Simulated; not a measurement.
# Structural relaxation of H5PbC2SIN6 (P2_1/c) (128 atoms)

How does H5PbC2SIN6 (P2_1/c) (128 atoms) relax, and what do bonds, charges and levels look like afterwards?

Program: an electronic-structure code. Level of theory: Kohn-Sham DFT, PBE+D4, PAW (set soft_2, large core), plane waves. Results are calculated unless marked as measured.

### Step 1. Set-up

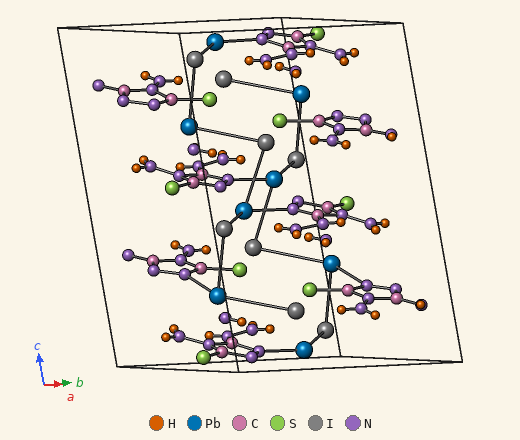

The cell as given, from a free direction (hydrogen orange, lead blue, carbon pink, sulfur green, iodine grey, nitrogen purple).

The cell holds 128 atoms: 40 H, 8 Pb, 16 C, 8 S, 8 I and 48 N. Cell: a = 10.176 Å, b = 11.655 Å, c = 15.526 Å, α = 90.0°, β = 106.4°, γ = 90.0°. It derives from H5PbC2SIN6 (P2_1/c), repeated 1×1×2. H5PbC2SIN6, space group P2_1/c, structure from the Crystallography Open Database, 1 x 1 x 2 conventional cells; every coordinate displaced by a Gaussian of 0.03 Å.

Limits known from the start: The Brillouin zone is sampled at Γ only, in a cell whose shortest periodic width is 10 Å. No spin–orbit coupling is included, so levels derived from the heavy atoms are approximate.

### Step 2. Single point at the start

A single point comes first, to see the forces before anything moves.

input.yaml reads:

```yaml
crystal:
  lattice:
    - [10.1757, 0.0, 0.0]
    - [0.0, 11.6551, 0.0]
    - [-4.39475, 0.0, 14.89082]
  atoms:
    - { symbol: H, position: [0.07236, 0.39522, 0.08144] }
    - { symbol: H, position: [0.92851, 0.89811, 0.17138] }
    - { symbol: H, position: [0.9387, 0.60282, 0.42384] }
    - { symbol: H, position: [0.07164, 0.10202, 0.33215] }
    [... 118 atom lines left out ...]
    - { symbol: "N", position: [0.85381, 0.4417, 0.90552] }
    - { symbol: "N", position: [0.14322, 0.94449, 0.84435] }
    - { symbol: "N", position: [0.1981, 0.19868, 0.5887] }
    - { symbol: "N", position: [0.80871, 0.69891, 0.65989] }
    - { symbol: "N", position: [0.80504, 0.80274, 0.90995] }
    - { symbol: "N", position: [0.19694, 0.3055, 0.8362] }
kpoints:
  mp_grid: { grid: [1, 1, 1] }
hamiltonian:
  xc: pbe
  dispersion: d4
  pseudopotentials: { kind: paw, core: large }
scf:
  occupations: { method: fixed }
output:
  forces: true
  stress: true
  populations: true
  dos:
    method: { smearing: { sigma: 0.1 } }
    de: 0.1
    projected: { site_lists: { C: [C], H: [H], I: [I], "N": ["N"], Pb: [Pb] } }
  eigenvalues: true
```

Started as:

```console
dft run input.yaml --threads 4 --pin off --max-ram 8192MiB --backend cpu --events-out ev --progress --plain --runs-dir out
```

Wall time 22 s (4 threads of Intel Xeon 6975P-C (Granite Rapids), shared host); peak memory 2.5 GiB; 79 s of CPU time.

The program notes that potentials were chosen by core size.

Numbers from this run:

- free energy: -166852.7512 eV
- free energy per atom: -1303.5371 eV/atom
- SCF cycles: 13
- pressure: 12.83 GPa
- r.m.s. force component: 5.189 eV/Å
- longest force: 21.34 eV/Å
- Fermi energy: 4.086 eV
- gap (highest filled to lowest empty level): 2.372 eV
- spilling of the projection: 0.009961

The r.m.s. force component of 5.2 eV/Å and the pressure of 13 GPa set the starting point.

Neighbours are counted within 1.60 Å (N-N), 1.27 Å (N-H), 1.79 Å (N-C), 2.89 Å (N-Pb), 2.12 Å (C-S), 3.79 Å (I-Pb), 3.18 Å (Pb-S).

Length of the force by element and coordination:

| element | coordination | atoms | mean length of the force (eV/Å) | spread | least | most |
| --- | --- | --- | --- | --- | --- | --- |
| C | all | 16 | 3.29 | 1.41 | 1.51 | 6.59 |
| H | all | 40 | 11.2 | 3.94 | 4.98 | 20.5 |
| I | all | 8 | 0.245 | 0.0475 | 0.175 | 0.342 |
| N | all | 48 | 7.51 | 5.93 | 0.368 | 21.3 |
| N | 3 | 40 | 6.53 | 5.86 | 0.368 | 21.3 |
| N | 4 | 8 | 12.4 | 3.24 | 8.34 | 16.9 |
| Pb | all | 8 | 3.10 | 0.373 | 2.30 | 3.50 |
| S | all | 8 | 0.850 | 0.861 | 0.269 | 3.05 |

### Step 3. Cell and atoms relaxed

The cell is relaxed with the atoms, since the starting lattice needn't suit this functional.

input.yaml, the sections that differ from step 2:

```yaml
output:
  forces: true
relax:
  f_tol: 0.05
  max_steps: 200
  cell: {}
# crystal, kpoints, hamiltonian, scf: as in step 2
```

Wall time 5 min (4 threads); peak memory 2.3 GiB; 18 min of CPU time.

The program notes that the dispersion model switches parameters near this geometry. Further notices: relaxed geometry near dispersion switch.

Step by step (22 of 28):

| step | energy less that of the first step (eV) | largest force component (eV/Å) | pressure (GPa) | volume (Å³) |
| --- | --- | --- | --- | --- |
| 1 | 0.0000 | 18.2969 | 12.83 | 1766.03 |
| 2 | -35.7465 | 3.6595 | 1.90 | 1813.13 |
| 4 | -42.8578 | 2.3224 | -0.72 | 1828.37 |
| 5 | -44.6492 | 1.9528 | -0.74 | 1826.48 |
| 6 | -46.3430 | 2.0562 | -1.43 | 1825.65 |
| 7 | -47.3638 | 2.3924 | -0.14 | 1781.08 |
| 9 | -49.7254 | 0.9057 | -0.21 | 1784.55 |
| 10 | -50.7969 | 0.9859 | -0.22 | 1794.92 |
| 11 | -51.4816 | 1.7416 | -0.23 | 1806.34 |
| 13 | -53.2259 | 0.5263 | -0.22 | 1804.77 |
| 14 | -53.8549 | 0.5064 | -0.16 | 1797.97 |
| 15 | -54.2777 | 0.2856 | -0.12 | 1794.31 |
| 16 | -54.5284 | 0.2793 | 0.03 | 1786.84 |
| 18 | -54.9809 | 0.3975 | -0.31 | 1801.43 |
| 19 | -55.1352 | 0.9026 | -0.52 | 1793.17 |
| 20 | -55.4774 | 0.4095 | -0.23 | 1787.67 |
| 22 | -55.9062 | 0.1502 | -0.05 | 1778.58 |
| 23 | -55.9857 | 0.3835 | -0.05 | 1781.01 |
| 24 | -56.0443 | 0.0355 | -0.07 | 1782.54 |
| 25 | -56.0598 | 0.0294 | 0.03 | 1778.32 |
| 27 | -56.0605 | 0.0085 | -0.01 | 1779.34 |
| 28 | -56.0853 | 0.0086 | -0.01 | 1779.34 |

Relaxation step 26 was tried and not accepted.

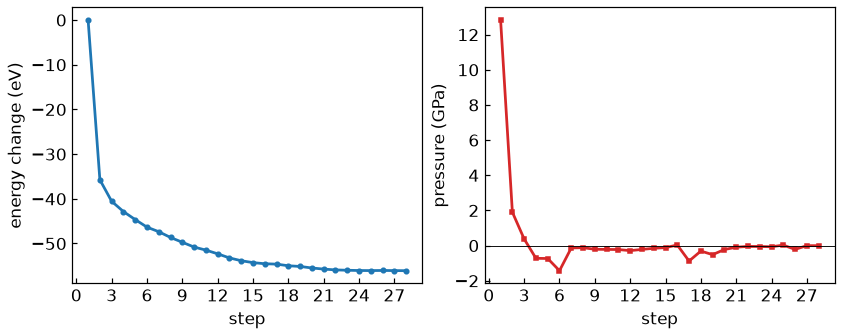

Energy and pressure along the relaxation.

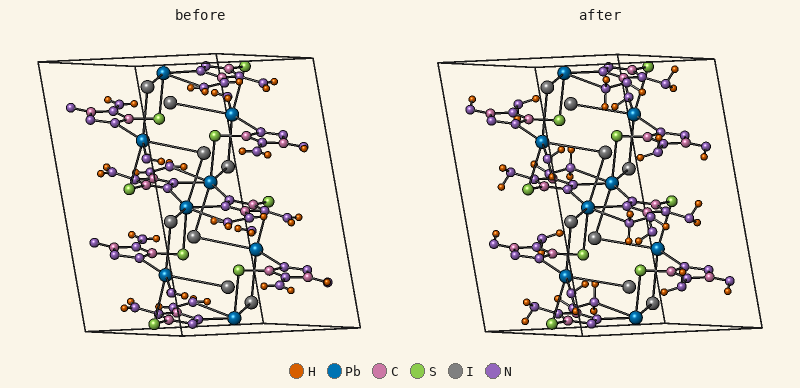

Before and after, at one scale.

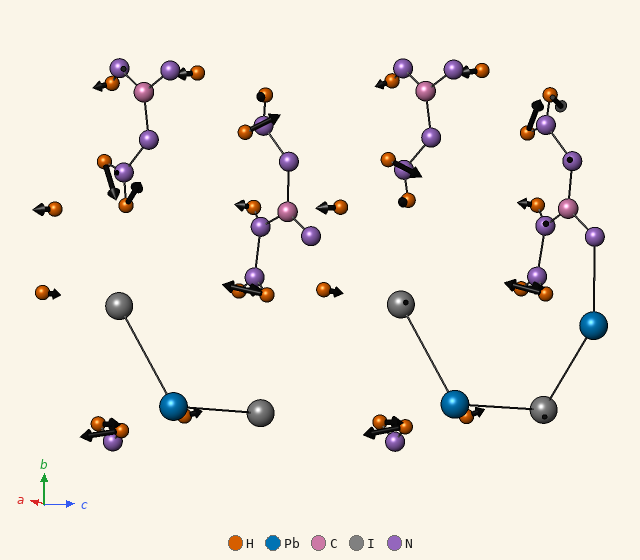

Displacements in the relaxation, scaled, measured against the changing cell; the longest in the cell stands for 1.64 Å. Drawn is a stretch of 13 Å of the 15 Å that the cell measures along c and a slice 4 Å thick, seen along the normal of the bc plane. Bonds to atoms that aren't drawn are left out.

| cell as run | before | after | change |
| --- | --- | --- | --- |
| a (Å) | 10.176 | 10.200 | +0.2 % |
| b (Å) | 11.655 | 11.757 | +0.9 % |
| c (Å) | 15.526 | 15.488 | -0.2 % |
| α (°) | 90.00 | 89.99 | -0.0 % |
| β (°) | 106.44 | 106.65 | +0.2 % |
| volume (Å³/atom) | 13.80 | 13.90 | +0.8 % |

The atoms that moved most (Å, as changes of fractional coordinates times the final cell):

| atom | dx | dy | dz | length |
| --- | --- | --- | --- | --- |
| H79 | -1.185 | 1.130 | -0.021 | 1.637 |
| H14 | -1.207 | -1.088 | -0.064 | 1.626 |
| H13 | 1.230 | -1.054 | 0.033 | 1.620 |
| H80 | 1.210 | 1.064 | 0.090 | 1.614 |
| H16 | 1.186 | 1.061 | 0.091 | 1.594 |
| H7 | 0.994 | 0.266 | -1.084 | 1.495 |
| H72 | -0.949 | 0.299 | 1.059 | 1.453 |
| H8 | -0.926 | 0.288 | 1.041 | 1.423 |

The relaxation changed the energy by -438 meV/atom, and atoms moved by 0.62 Å r.m.s., 1.6 Å at most.

### Step 4. Structure statistics after relaxation

Density 3.58 g/cm³, 13.90 Å³ an atom.

g(r), total and by pair (bins of 0.2 Å):

| r (Å) | total | N-N | N-H | N-C | N-I | N-Pb | N-S |
| --- | --- | --- | --- | --- | --- | --- | --- |
| 1.00 | 3.29 | 0.00 | 14.05 | 0.00 | 0.00 | 0.00 | 0.00 |
| 1.20 | 0.00 | 0.00 | 0.00 | 0.00 | 0.00 | 0.00 | 0.00 |
| 1.40 | 2.96 | 7.62 | 0.00 | 20.10 | 0.00 | 0.00 | 0.00 |
| 1.60 | 0.49 | 0.00 | 0.00 | 0.00 | 0.00 | 0.00 | 0.00 |
| 1.80 | 0.23 | 0.00 | 0.00 | 0.00 | 0.00 | 0.00 | 0.00 |
| 2.00 | 1.03 | 0.00 | 3.67 | 0.00 | 0.00 | 0.00 | 0.00 |
| 2.20 | 0.72 | 2.08 | 0.00 | 3.05 | 0.00 | 0.00 | 0.00 |
| 2.40 | 0.85 | 1.71 | 0.53 | 2.62 | 0.00 | 2.41 | 0.00 |
| 2.60 | 0.92 | 0.00 | 0.87 | 1.16 | 0.00 | 2.14 | 0.00 |
| 2.80 | 1.19 | 1.23 | 0.78 | 0.00 | 0.00 | 1.85 | 3.90 |
| 3.00 | 0.45 | 0.00 | 0.00 | 0.00 | 0.00 | 0.00 | 0.00 |
| 3.20 | 0.67 | 0.47 | 0.87 | 0.71 | 0.00 | 0.00 | 1.38 |
| 3.40 | 1.14 | 1.51 | 1.01 | 1.25 | 0.00 | 0.00 | 0.00 |
| 3.60 | 1.43 | 2.50 | 1.33 | 0.59 | 2.28 | 2.31 | 2.28 |
| 3.80 | 1.20 | 0.18 | 1.36 | 0.51 | 3.11 | 1.03 | 3.04 |
| 4.00 | 1.22 | 0.77 | 1.19 | 0.45 | 1.89 | 0.95 | 3.69 |
| 4.20 | 1.32 | 1.67 | 1.66 | 0.81 | 1.55 | 0.86 | 1.63 |
| 4.40 | 0.95 | 0.26 | 0.74 | 1.89 | 3.10 | 0.00 | 0.00 |
| 4.60 | 1.10 | 0.69 | 1.41 | 1.04 | 0.00 | 2.80 | 1.40 |
| 4.80 | 0.94 | 1.07 | 1.29 | 0.97 | 1.92 | 1.25 | 0.00 |
| 5.00 | 0.91 | 0.57 | 0.71 | 0.89 | 0.58 | 0.00 | 0.00 |
| 5.20 | 0.86 | 0.83 | 0.97 | 1.09 | 1.11 | 0.56 | 1.11 |
| 5.40 | 0.65 | 0.73 | 0.60 | 0.00 | 0.52 | 0.49 | 0.51 |
| 5.60 | 0.70 | 1.41 | 0.37 | 0.71 | 0.47 | 0.47 | 0.47 |
| 5.80 | 0.87 | 0.69 | 0.88 | 0.00 | 1.29 | 1.30 | 0.00 |
| 6.00 | 0.93 | 0.58 | 1.29 | 1.21 | 1.22 | 1.60 | 1.65 |
| 6.20 | 0.95 | 0.80 | 0.64 | 0.96 | 1.15 | 0.79 | 1.91 |
| 6.40 | 0.87 | 0.33 | 0.93 | 0.18 | 1.45 | 1.46 | 0.54 |

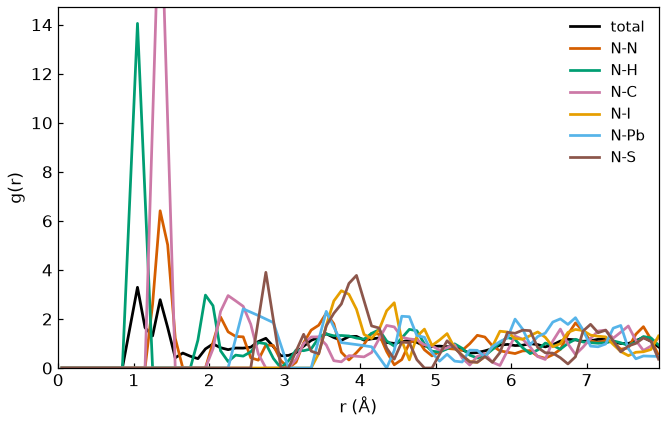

Pair distribution functions, lightly smoothed, with peaks cut at 14.

### Step 5. Single point at the relaxed geometry

One more single point at the end of the walk gives the fuller output and checks the residual forces.

input.yaml reads:

```yaml
crystal:
  lattice:
    - [10.19984, -0.00052, -0.01105]
    - [-0.0006, 11.75664, 0.00104]
    - [-4.42134, 0.00155, 14.84302]
  atoms:
    - { symbol: H, position: [0.08035, 0.38931, 0.11188] }
    - { symbol: H, position: [0.91896, 0.88916, 0.13831] }
    - { symbol: H, position: [0.91874, 0.61112, 0.38803] }
    - { symbol: H, position: [0.08036, 0.11121, 0.362] }
    [... 118 atom lines left out ...]
    - { symbol: "N", position: [0.85853, 0.44504, 0.90535] }
    - { symbol: "N", position: [0.14122, 0.94477, 0.84469] }
    - { symbol: "N", position: [0.18646, 0.19597, 0.58978] }
    - { symbol: "N", position: [0.81331, 0.69611, 0.66036] }
    - { symbol: "N", position: [0.81304, 0.8046, 0.91024] }
    - { symbol: "N", position: [0.18672, 0.30437, 0.83961] }
kpoints:
  mp_grid: { grid: [1, 1, 1] }
hamiltonian:
  xc: pbe
  dispersion: d4
  pseudopotentials: { kind: paw, core: large }
scf:
  occupations: { method: fixed }
output:
  forces: true
  stress: true
  populations: true
  dos:
    method: { smearing: { sigma: 0.08 } }
    de: 0.1
    projected: { site_lists: { C: [C], H: [H], I: [I], "N": ["N"], Pb: [Pb] } }
  eigenvalues: true
  write_density: true
  write_potential: true
  volumetric_format: npy
```

Elapsed: 22 s, on 4 threads; peak memory 2.5 GiB.

The run gave:

```
free energy                                      : -166908.8365 eV
free energy per atom                             : -1303.9753 eV/atom
SCF cycles                                       : 12
pressure                                         : -0.00743 GPa
r.m.s. force component                           : 0.0033 eV/Å
longest force                                    : 0.01137 eV/Å
Fermi energy                                     : 3.462 eV
gap (highest filled to lowest empty level) : 3.014 eV
spilling of the projection                       : 0.008611
```

Löwdin charges by element (they lack the spilled electrons, 0.038 e an atom on average):

| element | coordination | atoms | mean charge (e) | spread | least | most |
| --- | --- | --- | --- | --- | --- | --- |
| C | all | 16 | 0.195 | 0.134 | 0.0608 | 0.330 |
| H | all | 40 | 0.3 | 0.0132 | 0.286 | 0.318 |
| I | all | 8 | -0.435 | 3.0e-4 | -0.435 | -0.434 |
| N | all | 48 | -0.229 | 0.173 | -0.460 | 0.0681 |
| Pb | all | 8 | 0.696 | 1.0e-4 | 0.695 | 0.696 |
| S | all | 8 | -0.172 | 2.0e-4 | -0.173 | -0.172 |

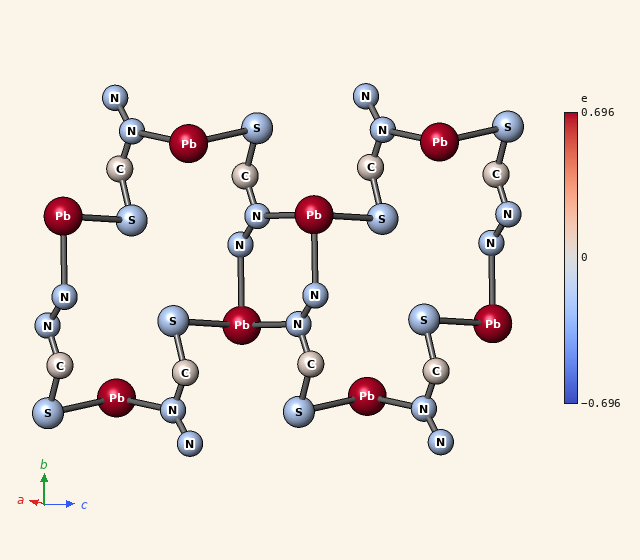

Atoms coloured by Löwdin charge. Drawn is a slice 4 Å thick, seen along the normal of the bc plane.

Density of states as counts of states in windows of 1 eV (from the Fermi level), total and the larger projections:

| from (eV) | to (eV) | total | N p | I p | C p | Pb p | H s |
| --- | --- | --- | --- | --- | --- | --- | --- |
| -10 | -9 | 16.0 | 10.0 | 0.0 | 1.4 | 0.1 | 2.2 |
| -9 | -8 | 39.9 | 26.9 | 0.1 | 4.5 | 0.1 | 5.0 |
| -8 | -7 | 40.1 | 21.5 | 0.3 | 2.5 | 0.1 | 4.4 |
| -7 | -6 | 16.0 | 9.1 | 0.1 | 3.7 | 0.1 | 2.0 |
| -6 | -5 | 8.5 | 1.5 | 0.0 | 1.4 | 0.3 | 0.1 |
| -5 | -4 | 20.0 | 9.1 | 0.1 | 3.3 | 1.0 | 0.3 |
| -4 | -3 | 41.6 | 25.8 | 0.8 | 5.2 | 2.5 | 1.0 |
| -3 | -2 | 39.3 | 22.0 | 3.4 | 1.8 | 2.8 | 1.1 |
| -2 | -1 | 53.5 | 15.0 | 24.3 | 1.4 | 1.8 | 0.9 |
| -1 | 0 | 43.8 | 11.0 | 14.5 | 1.8 | 0.9 | 0.3 |
| 0 | 1 | 1.2 | 0.3 | 0.3 | 0.1 | 0.0 | 0.0 |
| 1 | 2 | 0.0 | 0.0 | 0.0 | 0.0 | 0.0 | 0.0 |
| 2 | 3 | 0.6 | 0.1 | 0.0 | 0.1 | 0.3 | 0.0 |
| 3 | 4 | 35.0 | 5.3 | 1.2 | 3.9 | 17.3 | 1.0 |
| 4 | 5 | 46.3 | 10.2 | 0.8 | 9.2 | 13.7 | 2.2 |

The curve was stored every 0.100 eV, coarse against its broadening of 0.08 eV, so these counts are rough.

With fixed occupations the program's Fermi level is the highest filled level; weight inside the gap is the broadening of levels at its edges.

Between -23 and -10 eV lie 240 more states.

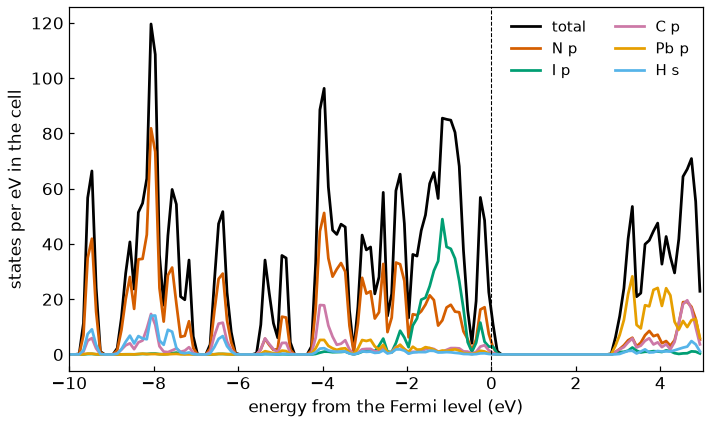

Total and projected density of states, with the broadening of the input.

Not all projections were asked for or kept, so they needn't add up to the total.

The levels nearest the highest filled one (over half full), pooled over k-points and spins:

| level less the highest filled one (eV) | occupation |
| --- | --- |
| -0.265 | 2 |
| -0.265 | 2 |
| -0.151 | 2 |
| -0.150 | 2 |
| -0.15 | 2 |
| 0 | 2 |
| 3.01 | 0 |
| 3.18 | 0 |
| 3.18 | 0 |
| 3.28 | 0 |
| 3.30 | 0 |
| 3.33 | 0 |

Mean Löwdin charges: C +0.20, H +0.30, I -0.43, N -0.23, Pb +0.70, S -0.17 e (they miss 0.86 % of the electrons, so they add up to more than the cell's charge).

### Step 6. What came out

| Quantity | Value |
| --- | --- |
| energy change in the relaxation | -438.2 meV/atom |
| r.m.s. displacement | 0.617 Å |
| largest displacement | 1.637 Å |
| free energy per atom | -1303.9753 eV/atom |
| density | 3.578 g/cm³ |
| pressure | -0.00743 GPa |
| r.m.s. force component | 0.0033 eV/Å |
| gap (highest filled to lowest empty level) | 3.014 eV |
| wall time of the 3 DFT runs | 5.7 min |

What this shows: Relaxation lowers the energy by 438 meV/atom and moves atoms by 0.62 Å r.m.s.; the r.m.s. force component goes from 5.2 to 0.0033 eV/Å, the pressure goes from 13 to -0.0074 GPa, and the gap from 2.37 to 3.01 eV. Displacements are taken in the final cell, so they leave out its strain. The cell grew by 0.8 % in volume. First to last step the energy falls by 56.085 eV; the largest move, 1.64 Å, is that of H79, with 3 other atoms within 2 % of it. The highest filled and lowest empty levels differ by 3.01 eV at Γ alone; the mesh holds the band edges only if they fold onto it, so the gap at this level can be narrower or closed.

Caveats: The program warns that the dispersion model switches its C6 values near this geometry, which can put artefacts into forces and pressure. The relaxed geometry lies near a switch of the dispersion model's C6 values, so it may be an artefact of their interpolation. Forces of over 1 eV/Å at the start, largest on H, show that the listed positions lie far from a minimum at this level.

[Logs are printed without paths, hosts, clocks, repeated set-up lines and the standing remarks that a program may print on its own settings, such as how far it seeks lower states.]

[Hosts, paths, dates, database ids (printed as entryN), source tags and the programs' standing remarks are cut or masked in the printed files.]
